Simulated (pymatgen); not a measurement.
# Which substance is it?

The powder pattern below belongs to one of these crystals of the rock salt type: MgO (a = 4.21 Å), SrO (a = 5.16 Å), CaO (a = 4.81 Å) or LiF (a = 4.03 Å). It was simulated for Co Kα radiation (1.7903 Å). Which one?

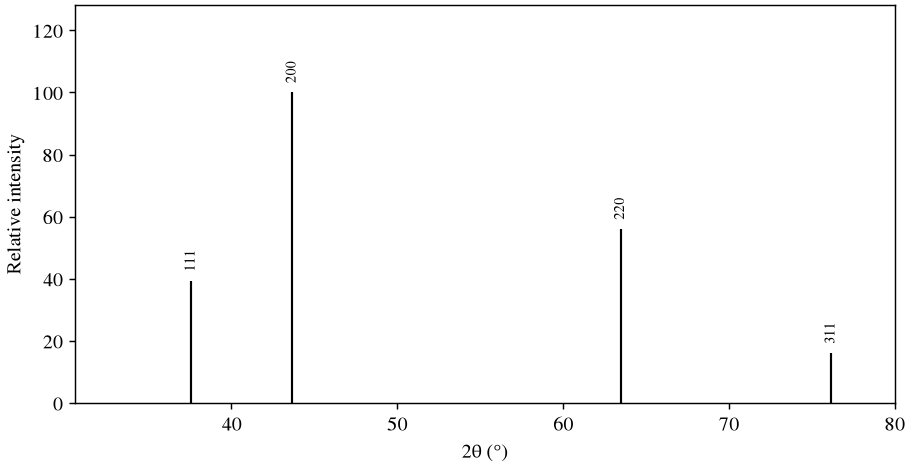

**Answer.** (220) stands at 2θ = 63.48°, so d = 1.7903 / (2 sin 31.740°) = 1.702 Å and a = d√8 = 4.81 Å. That is CaO.

Run time: 2.5 s on 1 thread of Arm Neoverse N1, shared host (pymatgen, X-ray powder pattern, CaO).
